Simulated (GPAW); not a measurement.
# The Si K edge of CaSi₂ with and without a core hole

CaSi₂ in the trigonal space group P3̄m1; a = 3.850 Å and c = 5.200 Å. The absorbing Si atom has three Si at 2.45 Å and three Ca at 3.04 Å as nearest neighbours. GPAW gave the spectrum, with LDA and dipole transitions into the empty bands. The lines are broadened by a Gaussian of 0.9 eV full width that widens to 3.5 eV at 25 eV.

Both curves are for the same site and scaled to the same mean over the first 20 eV, so a change of the whole doesn't show. Each counts energy from its own Fermi level.

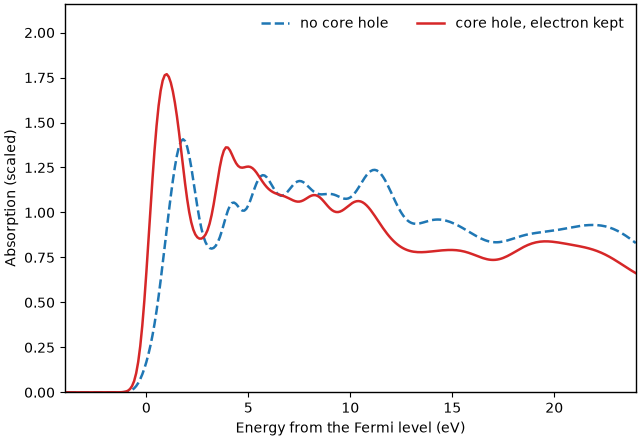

With the hole, the first 6 eV of the scaled curve hold 27 % more weight than without it. Point by point the curves differ by up to 60 % of the greatest height. A core hole attracts the excited electron and pulls the empty states of its atom down. A strong maximum moves from 1.8 to 1.0 eV and grows to 1.3 times its height. The holes repeat every 6.5 Å, close enough that they may still act on each other.

Values given without a source come from calculations.

What the underlying runs cost (GPAW, LDA, CaSi2, cutoff 430 eV), all on 4 MPI ranks of Intel Xeon 6975P-C (Granite Rapids), shared host:

| run | atoms | k-mesh | spectrum's k-mesh | empty bands | core hole | wall time |
| --- | --- | --- | --- | --- | --- | --- |
| SCF | 3 | 7×7×5 | – | – | – | 5 s |
| core-level spectrum | 3 | 10×10×7 | 8×8×5 | 43 | – | 17 s |
| core-level spectrum | 9 | 4×4×4 | 5×5×5 | 122 | XCH | 90 s |
